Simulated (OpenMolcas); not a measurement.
## Run report: Ni³⁺, multiconfigurational calculation

Ni³⁺, among 6 point charges of −2 e at 1.92 Å, trigonal prism (D3h), axial distortion 0.94, whose field is part of the energies. Computed at this level: state-averaged SS-CASPT2, IPEA shift 0.25, imaginary shift 0.1 hartree, closed shells 3s 3p correlated, active space 7 electrons in the shell 3d, basis ANO-RCC-VDZP, DKH2 scalar Hamiltonian, spin-orbit coupling by RASSI with atomic mean-field integrals (OpenMolcas).

### Summary

- outcome: converged
- energy of the lowest spin-free term: −1527.26495 hartree
- energy of the lowest spin-orbit level: −1527.26961 hartree
- CASPT2 correlation energy: −0.3705 hartree
- largest spread among components of a term: 86.0 cm⁻¹
- lowest reference weight: 0.944
- hardware: 1 CPU thread, shared host
- wall time: 2.9 s

### Notes

The components of ⁴E, which symmetry makes degenerate, are split by 86 cm⁻¹ in CASPT2. This is an artefact; the levels of such states rest on averages and are uncertain by about as much. Limits: point charges lack covalency, field too small at true ligand charges; small active space favours high spin, ground spin may be wrong.

### Input file
```
&GATEWAY
Coord
1

Ni 0.0 0.0 0.0
Basis=ANO-RCC-VDZP
Group=NoSym
NoMove
AngMom=0.0 0.0 0.0
AMFI
XField
6 Angstrom 0
1.384712 0.000000 1.330027 -2.000000
-0.692356 1.199196 1.330027 -2.000000
-0.692356 -1.199196 1.330027 -2.000000
1.384712 0.000000 -1.330027 -2.000000
-0.692356 1.199196 -1.330027 -2.000000
-0.692356 -1.199196 -1.330027 -2.000000
&SEWARD
&RASSCF
FileOrb=start.orb
Symmetry=1
Spin=4
nActEl=7 0 0
Inactive=9
Ras2=5
CIRoot=10 10 1
SDav=10
CIMx=300
Iter=120 100
PrWF=0.3
OrbListing=Nothing
MaxOrb=0
>>> COPY $Project.JobIph JOB001
&RASSCF
FileOrb=start.orb
Symmetry=1
Spin=2
nActEl=7 0 0
Inactive=9
Ras2=5
CIRoot=40 40 1
SDav=40
CIMx=300
Iter=120 100
PrWF=0.3
OrbListing=Nothing
MaxOrb=0
>>> COPY $Project.JobIph JOB002
&RASSI
NrOfJobIphs=2 10 40
1 2 3 4 5 6 7 8 9 10
1 2 3 4 5 6 7 8 9 10 11 12 13 14 15 16 17 18 19 20 21 22 23 24 25 26 27
28 29 30 31 32 33 34 35 36 37 38 39 40
IphNames
JOB001
JOB002
EJob
SpinOrbit
DIPRint=1.0
SOCoupling=1000.0
Subsets=2
Property=9
'ANGMOM' 1 'ANGMOM' 2 'ANGMOM' 3 'MLTPL  1' 1 'MLTPL  1' 2 'MLTPL  1' 3
'AMFI' 1 'AMFI' 2 'AMFI' 3
SOProperty=3
'ANGMOM' 1 'ANGMOM' 2 'ANGMOM' 3
>>> COPY JOB001 $Project.JobIph
&CASPT2
Multistate=10 1 2 3 4 5 6 7 8 9 10
NoMult
Frozen=5
IPEA=0.25
Imaginary=0.1
MaxIter=60
WThr=0.0 0.3 0.05
PrWF=0.5
NoMix
>>> COPY JOB002 $Project.JobIph
&CASPT2
Multistate=40 1 2 3 4 5 6 7 8 9 10 11 12 13 14 15 16 17 18 19 20 21 22
23 24 25 26 27 28 29 30 31 32 33 34 35 36 37 38 39 40
NoMult
Frozen=5
IPEA=0.25
Imaginary=0.1
MaxIter=60
WThr=0.0 0.3 0.05
PrWF=0.5
NoMix
```

The file start.orb holds starting orbitals from an earlier step. A driver script formed the levels outside the program, from RASSI's spin-orbit matrix and the CASPT2 energies (for multi-state variants, the effective Hamiltonian), averaged over the components of each term or state. The log and the time are those of the CASPT2 step.

### Output (extracts)
```
--- CASPT2 ---
Orbital specifications:
      -----------------------

      Symmetry species                           1
                                                 a
      Frozen orbitals                            5
      Inactive orbitals                          4
      Active orbitals                            5
      Secondary orbitals                        20
      Deleted orbitals                           0
      Number of basis functions                 34
Type of calculation                        SS-CASPT2
      Fock operator                              state-specific
      IPEA shift                                 0.25
      Real shift                                 0.00
      Imaginary shift                            0.10
      The input orbitals will be transformed to quasi-canonical
Reference energy:       -1526.8944136262
      E2 (Non-variational):      -0.3706488769
      Shift correction:          -0.0000854626
      E2 (Variational):          -0.3707343396
      Total energy:           -1527.2651479658
      Residual norm:              0.0000008874
      Reference weight:           0.95156
      Contributions to the CASPT2 correlation energy
      Active & Virtual Only:         -0.1483081375
      One Inactive Excited:          -0.1653790749
      Two Inactive Excited:          -0.0569616645
Reference energy:       -1526.8944136259
      E2 (Non-variational):      -0.3702576960
      Shift correction:          -0.0000850307
      E2 (Variational):          -0.3703427267
      Total energy:           -1527.2647563526
      Residual norm:              0.0000008673
      Reference weight:           0.95168
      Contributions to the CASPT2 correlation energy
      Active & Virtual Only:         -0.1482074055
      One Inactive Excited:          -0.1651496899
      Two Inactive Excited:          -0.0569006007
::    CASPT2 Root  1     Total energy:  -1527.26514797
::    CASPT2 Root  2     Total energy:  -1527.26475635
::    CASPT2 Root  3     Total energy:  -1527.26051579
::    CASPT2 Root  4     Total energy:  -1527.26051419
::    CASPT2 Root  5     Total energy:  -1527.25419728
::    CASPT2 Root  6     Total energy:  -1527.25073139
::    CASPT2 Root  7     Total energy:  -1527.25073164
::    CASPT2 Root  8     Total energy:  -1527.18265338
::    CASPT2 Root  9     Total energy:  -1527.15413051
::    CASPT2 Root 10     Total energy:  -1527.15412922
--- CASPT2 ---
Orbital specifications:
      -----------------------

      Symmetry species                           1
                                                 a
      Frozen orbitals                            5
      Inactive orbitals                          4
      Active orbitals                            5
      Secondary orbitals                        20
      Deleted orbitals                           0
      Number of basis functions                 34
Type of calculation                        SS-CASPT2
      Fock operator                              state-specific
      IPEA shift                                 0.25
      Real shift                                 0.00
      Imaginary shift                            0.10
      The input orbitals will be transformed to quasi-canonical
Reference energy:       -1526.7975306154
      E2 (Non-variational):      -0.3808515636
      Shift correction:          -0.0000924877
      E2 (Variational):          -0.3809440513
      Total energy:           -1527.1784746667
      Residual norm:              0.0000005077
      Reference weight:           0.94960
      Contributions to the CASPT2 correlation energy
      Active & Virtual Only:         -0.1528803715
      One Inactive Excited:          -0.1684202079
      Two Inactive Excited:          -0.0595509842
Reference energy:       -1526.7975306147
      E2 (Non-variational):      -0.3808514750
      Shift correction:          -0.0000924892
      E2 (Variational):          -0.3809439642
      Total energy:           -1527.1784745790
      Residual norm:              0.0000005078
      Reference weight:           0.94960
      Contributions to the CASPT2 correlation energy
      Active & Virtual Only:         -0.1528804167
      One Inactive Excited:          -0.1684200938
      Two Inactive Excited:          -0.0595509645
::    CASPT2 Root  1     Total energy:  -1527.17847467
::    CASPT2 Root  2     Total energy:  -1527.17847458
::    CASPT2 Root  3     Total energy:  -1527.17767290
::    CASPT2 Root  4     Total energy:  -1527.17123255
::    CASPT2 Root  5     Total energy:  -1527.17124784
::    CASPT2 Root  6     Total energy:  -1527.16793606
::    CASPT2 Root  7     Total energy:  -1527.16794811
::    CASPT2 Root  8     Total energy:  -1527.16496333
::    CASPT2 Root  9     Total energy:  -1527.16494593
::    CASPT2 Root 10     Total energy:  -1527.15983094
::    CASPT2 Root 11     Total energy:  -1527.15721560
::    CASPT2 Root 12     Total energy:  -1527.15721554
::    CASPT2 Root 13     Total energy:  -1527.15282660
::    CASPT2 Root 14     Total energy:  -1527.15289271
::    CASPT2 Root 15     Total energy:  -1527.15465454
::    CASPT2 Root 16     Total energy:  -1527.15465460
::    CASPT2 Root 17     Total energy:  -1527.13167195
::    CASPT2 Root 18     Total energy:  -1527.13165348
::    CASPT2 Root 19     Total energy:  -1527.14942676
::    CASPT2 Root 20     Total energy:  -1527.13370464
::    CASPT2 Root 21     Total energy:  -1527.13372824
::    CASPT2 Root 22     Total energy:  -1527.10669629
::    CASPT2 Root 23     Total energy:  -1527.10671655
::    CASPT2 Root 24     Total energy:  -1527.12349913
::    CASPT2 Root 25     Total energy:  -1527.12349940
::    CASPT2 Root 26     Total energy:  -1527.11980806
::    CASPT2 Root 27     Total energy:  -1527.10766265
::    CASPT2 Root 28     Total energy:  -1527.10766117
::    CASPT2 Root 29     Total energy:  -1527.05526734
::    CASPT2 Root 30     Total energy:  -1527.05525732
```

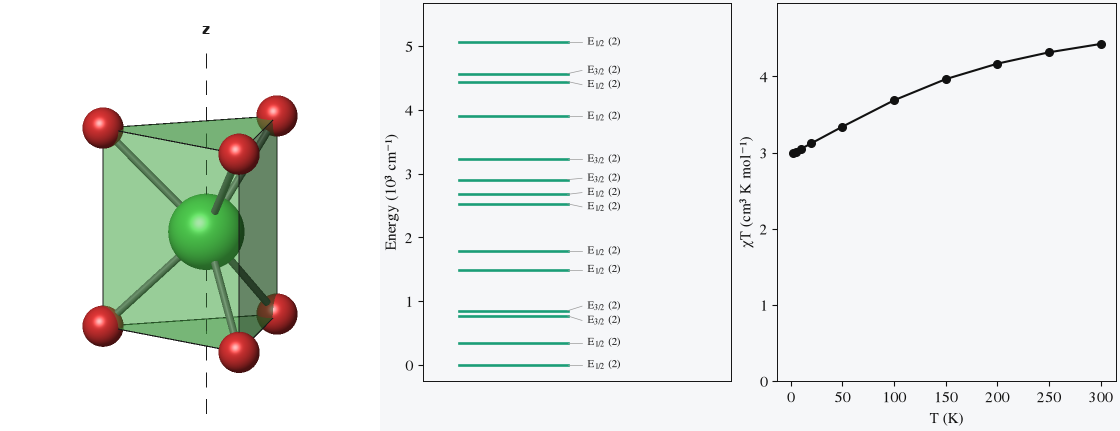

Fig. 1: Ni³⁺ (3d⁷) among 6 point charges of −2 e at 1.92 Å, arranged as: trigonal prism (D3h), axial distortion 0.94, with its levels and susceptibility. Labels give the representation in O, Td, D4 or D3 as the site allows (double group for half-integer spin) where it could be assigned and, in brackets, the degeneracy; spin-free states, where drawn, share the zero of the spin-orbit levels. Powder susceptibility by Van Vleck's formula. The ground level is E₁/₂, a Kramers doublet, 100 % from states of spin multiplicity 4. Its principal g values are 0.00, 0.00 and 9.76, easy-axis. The next level lies at 349 cm⁻¹ (E₁/₂). χT is 2.99 cm³ K mol⁻¹ at 2 K and 4.43 at 300 K, an effective moment of 5.95 μB.
